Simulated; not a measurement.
# ZnS: the cost of one run

Program: an electronic-structure code. Level of theory: DFT LDA, scalar-relativistic, plane waves, PAW. These are calculated values, not measurements.

2 further runs of the same task are left out: 2 set aside as unsound or not needed.

### Step 1. The system as given

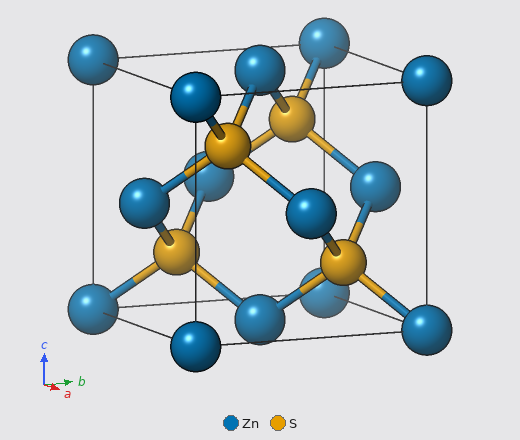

The starting structure, seen slightly off an axis (zinc blue, sulfur amber). Atoms on the faces are drawn again on the opposite ones. The cell drawn here is the conventional one.

As a file:

```cif
data_structure
_symmetry_space_group_name_H-M 'F-43m'
_symmetry_Int_Tables_number 216
_cell_length_a 5.2967
_cell_length_b 5.2967
_cell_length_c 5.2967
_cell_angle_alpha 90.000
_cell_angle_beta 90.000
_cell_angle_gamma 90.000
_cell_volume 148.60
loop_
_atom_site_label
_atom_site_type_symbol
_atom_site_symmetry_multiplicity
_atom_site_Wyckoff_symbol
_atom_site_fract_x
_atom_site_fract_y
_atom_site_fract_z
_atom_site_occupancy
Zn1 Zn 4 a 0.00000 0.00000 0.00000 1
S1 S 4 c 0.25000 0.25000 0.25000 1
```

This cell was relaxed beforehand with the same method: volume 18.57 Å³/atom, gap on the mesh 2.13 eV.

### Step 2. The cell under 20 GPa

At a set pressure the run lowers the enthalpy E + PV, so the energy alone may rise along the way.

Contents of input.yaml:

```yaml
crystal:
  lattice:
    - [0.0, 2.6483447028, 2.6483447028]
    - [2.6483447028, 0.0, 2.6483447028]
    - [2.6483447028, 2.6483447028, 0.0]
  atoms:
    - { symbol: Zn, position: [0.0, 0.0, 0.0] }
    - { symbol: S, position: [0.75, 0.75, 0.75] }
basis:
  ecutwfc: 420
kpoints:
  mp_grid: { grid: [10, 10, 10] }
hamiltonian:
  xc: lda
scf:
  occupations: { method: fixed }
output:
  forces: true
  stress: true
  eigenvalues: true
  write_density: true
  write_potential: true
  elf: true
  volumetric_format: npy
relax:
  adjacent_minimum: "off"
  f_tol: 0.001
  max_steps: 60
  cell: { stress_tol: 0.02, p_target: 20.0 }
```

Started as:

```
> dft run input.yaml --threads 1 --pin off --max-ram 3072MiB --backend cpu --events-out ev --progress --plain --runs-dir out
```

What time and memory should one allow on 1 thread of Arm Neoverse V1, shared host?

About 22 s, with a peak of 0.31 GiB.
